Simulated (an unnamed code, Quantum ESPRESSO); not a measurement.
# Quantum ESPRESSO and the unnamed code on the carriers of ZnCdS2, part 4 of 5

Aim: do two plane-wave programs agree on the gap, masses and deformation potentials of ZnCdS2?

Quantum ESPRESSO 7.5 and the unnamed code; DFT LDA, scalar-relativistic, plane waves, GBRV ultrasoft pseudopotentials (the session's first sound run).

So far, hole density-of-states mass at 300 K (m_e): step 5 (transport from the interpolated bands, Quantum ESPRESSO) 1.72.

## Step 7: Zone-centre phonons and dielectric response, Quantum ESPRESSO

The response to fields and displacements at Γ gives ε∞, the Born charges and the optical modes.

This step: DFT LDA, scalar-relativistic, plane waves, GBRV ultrasoft pseudopotentials (Quantum ESPRESSO 7.5).

The input, ph.in:

```
phonons
&inputph
   prefix = 'x'
   outdir = './tmp'
   fildyn = 'g.dyn'
   tr2_ph = 1.0d-16
   epsil = .true.
/
0.000000000 0.000000000 0.000000000
```

The input, scf.in:

```
&control
   calculation = 'scf'
   prefix = 'x'
   outdir = './tmp'
   pseudo_dir = './pseudo'
   tprnfor = .true.
   tstress = .true.
/
&system
   ibrav = 0
   nat = 4
   ntyp = 3
   ecutwfc = 45.0
   ecutrho = 270.0
   occupations = 'fixed'
   nbnd = 24
/
&electrons
   conv_thr = 1.0d-12
   mixing_beta = 0.7
   electron_maxstep = 100
/
ATOMIC_SPECIES
 Zn     65.3800  Zn.upf
 Cd    112.4140  Cd.upf
 S      32.0600  S.upf
CELL_PARAMETERS angstrom
     3.884714198    0.000000000    0.000000000
    -1.942357099    3.364261182    0.000000000
     0.000000000    0.000000000    6.461391916
ATOMIC_POSITIONS crystal
 Zn     0.000000000   0.000000000   0.998975194
 Cd     0.333333333   0.666666667   0.508112944
 S      0.333333333   0.666666667   0.891995653
 S      0.000000000   0.000000000   0.352916208
K_POINTS automatic
 9 9 4 0 0 0
```

The run is started by

```console
$ OMP_NUM_THREADS=1 mpirun -n 4 ph.x -nk 4 -in ph.in > ph.out
```

The log of the run:

```text
[banner, memory and clock lines left out]
Program PHONON v.7.5

     ./tmp/x.save/

     IMPORTANT: XC functional enforced from input :
     Exchange-correlation= PZ
                           (   1   1   0   0   0   0   0)
     Any further DFT definition will be discarded
     Please, verify this is what you really want

     G-vector sticks info

     negative rho (up, down):  2.003E-02 0.000E+00
     Reading collected, re-writing distributed wavefunctions in ./tmp/

     Number and degeneracy of irreps per q-point
       N         xq(1)         xq(2)         xq(3)   N irreps
       1   0.000000000   0.000000000   0.000000000       8
        1   1   1   1   2   2   2   2

     Calculation of q =    0.0000000   0.0000000   0.0000000

     phonons

     bravais-lattice index     =            0
     lattice parameter (alat)  =       7.3410  a.u.
     unit-cell volume          =     569.8643 (a.u.)^3
     number of atoms/cell      =            4
     number of atomic types    =            3
     kinetic-energy cut-off    =      45.0000  Ry
     charge density cut-off    =     270.0000  Ry
     convergence threshold     =      1.0E-16
     beta                      =       0.7000
     number of iterations used =            4
     Exchange-correlation= PZ
                           (   1   1   0   0   0   0   0)

     celldm(1)=    7.34105  celldm(2)=    0.00000  celldm(3)=    0.00000
     celldm(4)=    0.00000  celldm(5)=    0.00000  celldm(6)=    0.00000

     crystal axes: (cart. coord. in units of alat)
               a(1) = (  1.0000  0.0000  0.0000 )
               a(2) = ( -0.5000  0.8660  0.0000 )
               a(3) = (  0.0000  0.0000  1.6633 )

     reciprocal axes: (cart. coord. in units 2 pi/alat)
               b(1) = (  1.0000  0.5774 -0.0000 )
               b(2) = (  0.0000  1.1547  0.0000 )
               b(3) = (  0.0000 -0.0000  0.6012 )

     Atoms inside the unit cell:

     Cartesian axes

     site n.  atom      mass           positions (alat units)
        1  Zn     65.3800   tau(    1) = (    0.00000    0.00000    1.66158  )
        2  Cd    112.4140   tau(    2) = (   -0.00000    0.57735    0.84514  )
        3  S      32.0600   tau(    3) = (   -0.00000    0.57735    1.48364  )
        4  S      32.0600   tau(    4) = (    0.00000    0.00000    0.58700  )

     Computing dynamical matrix for
                    q = (   0.0000000   0.0000000   0.0000000 )

      7 Sym.Ops. (with q -> -q+G )

     G cutoff =  368.5699  (  42645 G-vectors)     FFT grid: ( 40, 40, 64)
     G cutoff =  245.7133  (  23297 G-vectors)  smooth grid: ( 32, 32, 54)
     number of k points=    43
                       cart. coord. in units 2pi/alat
        k(    1) = (   0.0000000   0.0000000   0.0000000), wk =   0.0061728
        k(    2) = (   0.0000000   0.0000000   0.1503049), wk =   0.0123457
        k(    3) = (   0.0000000   0.0000000  -0.3006097), wk =   0.0061728
        k(    4) = (   0.0000000   0.1283001   0.0000000), wk =   0.0370370
        k(    5) = (   0.0000000   0.1283001   0.1503049), wk =   0.0370370
        k(    6) = (   0.0000000   0.1283001  -0.3006097), wk =   0.0370370
        k(    7) = (   0.0000000   0.2566001   0.0000000), wk =   0.0370370
        k(    8) = (   0.0000000   0.2566001   0.1503049), wk =   0.0370370
        k(    9) = (   0.0000000   0.2566001  -0.3006097), wk =   0.0370370
        k(   10) = (   0.0000000   0.3849002   0.0000000), wk =   0.0370370
        k(   11) = (   0.0000000   0.3849002   0.1503049), wk =   0.0370370
        k(   12) = (   0.0000000   0.3849002  -0.3006097), wk =   0.0370370
        k(   13) = (   0.0000000   0.5132002   0.0000000), wk =   0.0370370
        k(   14) = (   0.0000000   0.5132002   0.1503049), wk =   0.0370370
        k(   15) = (   0.0000000   0.5132002  -0.3006097), wk =   0.0370370
        k(   16) = (   0.1111111   0.1924501   0.0000000), wk =   0.0370370
[...]
k(   36) = (   0.3333333   0.5773503  -0.3006097), wk =   0.0123457
        k(   37) = (   0.0000000  -0.1283001   0.1503049), wk =   0.0370370
        k(   38) = (   0.0000000  -0.2566001   0.1503049), wk =   0.0370370
        k(   39) = (   0.0000000  -0.3849002   0.1503049), wk =   0.0370370
        k(   40) = (   0.0000000  -0.5132002   0.1503049), wk =   0.0370370
        k(   41) = (  -0.1111111  -0.3207501   0.1503049), wk =   0.0740741
        k(   42) = (  -0.1111111  -0.4490502   0.1503049), wk =   0.0740741
        k(   43) = (  -0.2222222  -0.5132002   0.1503049), wk =   0.0740741

     PseudoPot. # 1 for Zn read from file:
     ./pseudo/Zn.upf
     Pseudo is Ultrasoft, Zval = 20.0
     Using radial grid of  943 points,  6 beta functions with:
                l(1) =   0
                l(2) =   0
                l(3) =   1
                l(4) =   1
                l(5) =   2
                l(6) =   2
     Q(r) pseudized with  8 coefficients,  rinner =    1.100   1.100   1.100
                                                       1.100   1.100

     PseudoPot. # 2 for Cd read from file:
     ./pseudo/Cd.upf
     Pseudo is Ultrasoft + core correction, Zval = 12.0
     Using radial grid of  889 points,  6 beta functions with:
                l(1) =   0
                l(2) =   0
                l(3) =   1
                l(4) =   1
                l(5) =   2
                l(6) =   2
     Q(r) pseudized with  6 coefficients,  rinner =    1.000   1.000   1.000
                                                       1.000   1.000

     PseudoPot. # 3 for S  read from file:
     ./pseudo/S.upf
     Pseudo is Ultrasoft + core correction, Zval =  6.0
     Using radial grid of  907 points,  6 beta functions with:
                l(1) =   0
                l(2) =   0
                l(3) =   1
                l(4) =   1
                l(5) =   2
                l(6) =   2
     Q(r) pseudized with  8 coefficients,  rinner =    1.300   1.300   1.300
                                                       1.300   1.300

     Mode symmetry, C_3v (3m)   point group:

     Electric field:
     Dielectric constant
     Born effective charges as d Force / d E

     Atomic displacements:
     There are    8 irreducible representations

     Representation     1      1 modes -  To be done

     Representation     2      1 modes -  To be done

     Representation     3      1 modes -  To be done

     Representation     4      1 modes -  To be done

     Representation     5      2 modes -  To be done

     Representation     6      2 modes -  To be done

     Representation     7      2 modes -  To be done

     Representation     8      2 modes -  To be done

     Alpha used in Ewald sum =   2.5000

     negative rho (up, down):  2.003E-02 0.000E+00

[...]
Ey  (       -0.00000        1.93949       -0.00000 )
      Ez  (        0.00000        0.00000        2.15605 )
           atom    3  S     Mean Z*:       -2.00483
      Ex  (       -2.03520       -0.00000        0.00000 )
      Ey  (       -0.00000       -2.03520        0.00000 )
      Ez  (       -0.00000       -0.00000       -1.94410 )
           atom    4  S     Mean Z*:       -2.01209
      Ex  (       -1.89515        0.00000        0.00000 )
      Ey  (        0.00000       -1.89515        0.00000 )
      Ez  (        0.00000        0.00000       -2.24596 )

          Effective charges Sum: Mean:       -0.02124
             -0.02101       -0.00000       -0.00000
             -0.00000       -0.02101       -0.00000
             -0.00000       -0.00000       -0.02169

          Effective charges (d Force / dE) in cartesian axis with asr applied:
           atom    1  Zn    Mean Z*:        1.98932
      E*x (        1.97511        0.00000       -0.00000 )
      E*y (        0.00000        1.97511       -0.00000 )
      E*z (        0.00000        0.00000        2.01775 )
           atom    2  Cd    Mean Z*:        2.01698
      E*x (        1.94474       -0.00000        0.00000 )
      E*y (       -0.00000        1.94474        0.00000 )
      E*z (        0.00000        0.00000        2.16147 )
           atom    3  S     Mean Z*:       -1.99953
      E*x (       -2.02995       -0.00000        0.00000 )
      E*y (       -0.00000       -2.02995        0.00000 )
      E*z (       -0.00000       -0.00000       -1.93868 )
           atom    4  S     Mean Z*:       -2.00678
      E*x (       -1.88990        0.00000        0.00000 )
      E*y (        0.00000       -1.88990        0.00000 )
      E*z (        0.00000        0.00000       -2.24054 )

     Representation #   1 mode #   1

     Self-consistent Calculation

      thresh= 1.000E-02 alpha_mix =  0.700 |ddv_scf|^2 =  1.444E-04

      thresh= 1.202E-03 alpha_mix =  0.700 |ddv_scf|^2 =  2.644E-04

      thresh= 1.626E-03 alpha_mix =  0.700 |ddv_scf|^2 =  2.693E-06

[...]
End of self-consistent calculation

     Convergence has been achieved

     Representation #   2 mode #   2

     Self-consistent Calculation

[...]
End of self-consistent calculation

     Convergence has been achieved

     Representation #   3 mode #   3

     Self-consistent Calculation

[...]
End of self-consistent calculation

     Convergence has been achieved

     Representation #   4 mode #   4

     Self-consistent Calculation

[...]
End of self-consistent calculation

     Convergence has been achieved

     Representation #   5 modes #   5   6

     Self-consistent Calculation

[...]
End of self-consistent calculation

     Convergence has been achieved

     Representation #   6 modes #   7   8

     Self-consistent Calculation

[...]
End of self-consistent calculation

     Convergence has been achieved

     Representation #   7 modes #   9  10

     Self-consistent Calculation

[...]
End of self-consistent calculation

     Convergence has been achieved

     Representation #   8 modes #  11  12

     Self-consistent Calculation

[...]
thresh= 2.776E-04 alpha_mix =  0.700 |ddv_scf|^2 =  2.266E-07

      thresh= 4.760E-05 alpha_mix =  0.700 |ddv_scf|^2 =  1.946E-08

      thresh= 1.395E-05 alpha_mix =  0.700 |ddv_scf|^2 =  4.302E-10

      thresh= 2.074E-06 alpha_mix =  0.700 |ddv_scf|^2 =  8.337E-12

      thresh= 2.887E-07 alpha_mix =  0.700 |ddv_scf|^2 =  2.675E-13

      thresh= 5.172E-08 alpha_mix =  0.700 |ddv_scf|^2 =  1.679E-14

      thresh= 1.296E-08 alpha_mix =  0.700 |ddv_scf|^2 =  4.098E-16

      thresh= 2.024E-09 alpha_mix =  0.700 |ddv_scf|^2 =  1.300E-17

     End of self-consistent calculation

     Convergence has been achieved

     Number of q in the star =    1
     List of q in the star:
          1   0.000000000   0.000000000   0.000000000

          Dielectric constant in cartesian axis

          (       6.450283790       0.000000000       0.000000000 )
          (       0.000000000       6.450283790       0.000000000 )
          (       0.000000000       0.000000000       6.721742694 )

          Effective charges (d Force / dE) in cartesian axis without acoustic sum rule applied (asr)

           atom    1  Zn    Mean Z*:        1.98401
      Ex  (        1.96986        0.00000       -0.00000 )
      Ey  (        0.00000        1.96986       -0.00000 )
      Ez  (        0.00000        0.00000        2.01233 )
           atom    2  Cd    Mean Z*:        2.01168
      Ex  (        1.93949       -0.00000        0.00000 )
      Ey  (       -0.00000        1.93949       -0.00000 )
      Ez  (        0.00000        0.00000        2.15605 )
           atom    3  S     Mean Z*:       -2.00483
      Ex  (       -2.03520       -0.00000        0.00000 )
      Ey  (       -0.00000       -2.03520        0.00000 )
      Ez  (       -0.00000       -0.00000       -1.94410 )
           atom    4  S     Mean Z*:       -2.01209
      Ex  (       -1.89515        0.00000        0.00000 )
      Ey  (        0.00000       -1.89515        0.00000 )
      Ez  (        0.00000        0.00000       -2.24596 )

          Effective charges Sum: Mean:       -0.02124
             -0.02101       -0.00000       -0.00000
             -0.00000       -0.02101       -0.00000
             -0.00000       -0.00000       -0.02169

          Effective charges (d Force / dE) in cartesian axis with asr applied:
           atom    1  Zn    Mean Z*:        1.98932
      E*x (        1.97511        0.00000       -0.00000 )
      E*y (        0.00000        1.97511       -0.00000 )
      E*z (        0.00000        0.00000        2.01775 )
           atom    2  Cd    Mean Z*:        2.01698
      E*x (        1.94474       -0.00000        0.00000 )
      E*y (       -0.00000        1.94474        0.00000 )
      E*z (        0.00000        0.00000        2.16147 )
           atom    3  S     Mean Z*:       -1.99953
      E*x (       -2.02995       -0.00000        0.00000 )
      E*y (       -0.00000       -2.02995        0.00000 )
      E*z (       -0.00000       -0.00000       -1.93868 )
           atom    4  S     Mean Z*:       -2.00678
      E*x (       -1.88990        0.00000        0.00000 )
      E*y (        0.00000       -1.88990        0.00000 )
      E*z (        0.00000        0.00000       -2.24054 )

     Diagonalizing the dynamical matrix

     q = (    0.000000000   0.000000000   0.000000000 )

 **************************************************************************
     freq (    1) =      -0.184029 [THz] =      -6.138546 [cm-1]
     freq (    2) =      -0.157066 [THz] =      -5.239143 [cm-1]
     freq (    3) =      -0.157066 [THz] =      -5.239143 [cm-1]
     freq (    4) =       1.564961 [THz] =      52.201473 [cm-1]
     freq (    5) =       1.564961 [THz] =      52.201473 [cm-1]
     freq (    6) =       5.185574 [THz] =     172.972145 [cm-1]
     freq (    7) =       7.752621 [THz] =     258.599591 [cm-1]
     freq (    8) =       7.752621 [THz] =     258.599591 [cm-1]
     freq (    9) =       8.221243 [THz] =     274.231158 [cm-1]
     freq (   10) =       8.221243 [THz] =     274.231158 [cm-1]
     freq (   11) =       8.240991 [THz] =     274.889868 [cm-1]
     freq (   12) =      10.156464 [THz] =     338.783176 [cm-1]
 **************************************************************************

     Mode symmetry, C_3v (3m)   point group:

     freq (   1-   1) =         -6.1  [cm-1]   --> A_1  L_1        I+R
     freq (   2-   3) =         -5.2  [cm-1]   --> E    L_3        I+R
     freq (   4-   5) =         52.2  [cm-1]   --> E    L_3        I+R
     freq (   6-   6) =        173.0  [cm-1]   --> A_1  L_1        I+R
     freq (   7-   8) =        258.6  [cm-1]   --> E    L_3        I+R
     freq (   9-  10) =        274.2  [cm-1]   --> E    L_3        I+R
     freq (  11-  11) =        274.9  [cm-1]   --> A_1  L_1        I+R
     freq (  12-  12) =        338.8  [cm-1]   --> A_1  L_1        I+R
```

ε∞:

```
6.45 0.00 0.00
0.00 6.45 0.00
0.00 0.00 6.72
```

Born charge (rows field, columns displacement), before the sum rule (e), principal values of the symmetric part by kind of site:

```tsv
atom	atoms with these values	low	middle	high	mean
Zn1	1	1.97	1.97	2.01	1.98
Cd2	1	1.94	1.94	2.16	2.01
S3	1	-2.04	-2.04	-1.94	-2.00
S4	1	-2.25	-1.90	-1.90	-2.01
```

In full for S4:

```
-1.90  0.00  0.00
 0.00 -1.90  0.00
 0.00  0.00 -2.25
```

Normalised displacements of the dynamical-matrix file; no sum rule. The modes at Γ (shares of kinetic energy by element, %) (negative means imaginary):

```tsv
mode	frequency (cm⁻¹)	symmetry	Zn %	Cd %	S %
1	-6.1	A_1 L_1 I+R	27	47	27
2	-5.2	E L_3 I+R	27	47	26
3	-5.2	E L_3 I+R	27	47	26
4	52.2	E L_3 I+R	44	34	22
5	52.2	E L_3 I+R	44	34	22
6	173.0	A_1 L_1 I+R	52	43	5
7	258.6	E L_3 I+R	27	3	70
8	258.6	E L_3 I+R	27	3	70
9	274.2	E L_3 I+R	3	16	82
10	274.2	E L_3 I+R	3	16	82
11	274.9	A_1 L_1 I+R	16	10	74
12	338.8	A_1 L_1 I+R	5	0	94
```

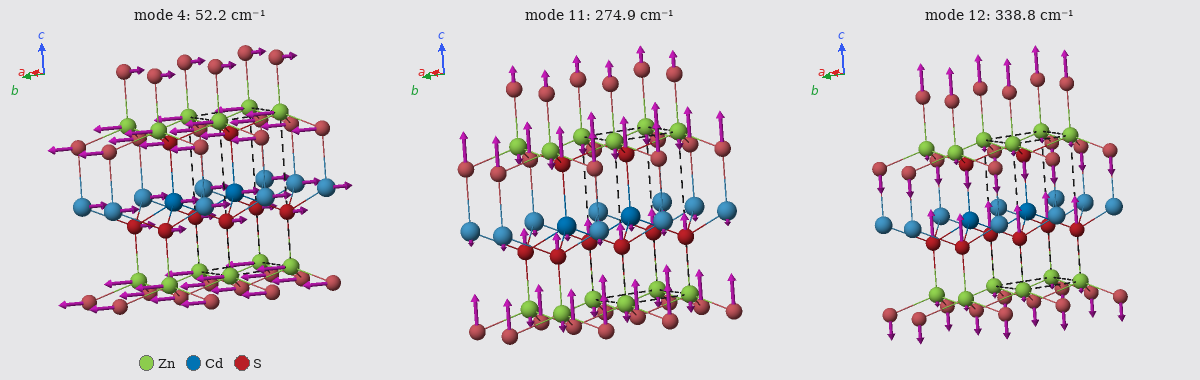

Displacement patterns of modes 4, 11 and 12 at Γ; arrows are exaggerated. 1×2×1 cells are drawn. Some periodic images of atoms are drawn too.

(Part 4 of 5 ends here.)

[Launcher and loader lines and one remark on files are left out of these logs.]

[Logs are printed without paths, hosts, clocks, repeated set-up lines and the standing remarks that a program may print on its own settings, such as how far it seeks lower states.]

[Hosts, paths, dates, database ids (printed as entryN), source tags and the programs' standing remarks are cut or masked in the printed files.]
